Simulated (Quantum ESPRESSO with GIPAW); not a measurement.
# ¹⁹F powder pattern of K₂GeF₆ at rest

K₂GeF₆ in the hexagonal space group P6₃mc. Shieldings were computed by the GIPAW method with PBEsol in Quantum ESPRESSO, after the atoms had been relaxed in the given cell. The plot shows what one of the F sites, F(1), would give in a powder that doesn't spin, from the shielding tensor alone; couplings to other nuclei are left out, and 2.4 ppm of broadening is added. No reference line is used, so all values count from the isotropic shift.

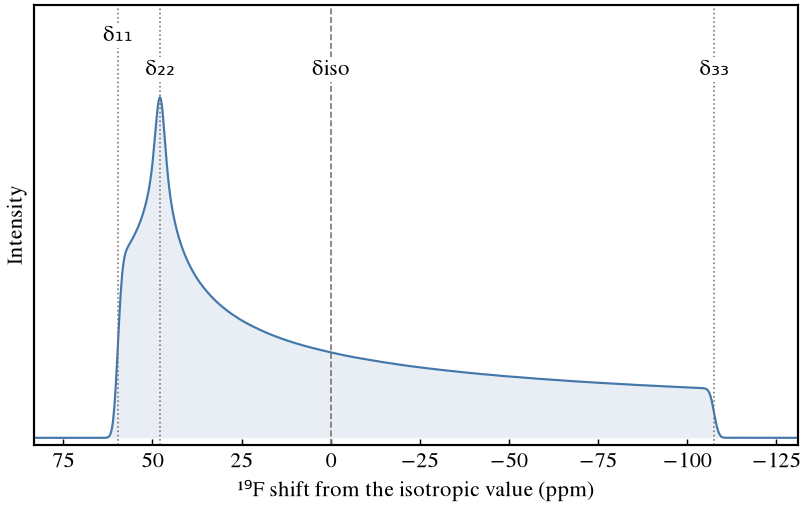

## Questions

1. At which shifts do the tensor's principal values lie?
2. Where would the line stand under fast magic-angle spinning?
3. How large is the span?

## Answers

1. 59.7, 47.8 and −107.5 ppm: the two ends and the peak between them.
2. At zero, their mean.
3. 167.2 ppm.

F(1) has one Ge and four K at 1.82 to 3.04 Å. The most shielded direction (δ₃₃) points along the short bond to Ge. Whether K₂GeF₆ takes this structure at room conditions isn't tested here.

Measured cost of this study's runs, whether or not they are used above (PBEsol, K2GeF6, 18 atoms, k-mesh 3×3×2, cutoff 55 Ry), all on 4 MPI ranks of Arm Neoverse V1, shared host:

| program | run | wall time |
| --- | --- | --- |
| Quantum ESPRESSO's pw.x | SCF | 1.8 min |
| Quantum ESPRESSO's gipaw.x | NMR shieldings | 19 min |

Each time is that of one step. Some steps read the files of earlier runs, which need not all be listed here.

[This study's Quantum ESPRESSO runs used a patched development version (8.0dev).]
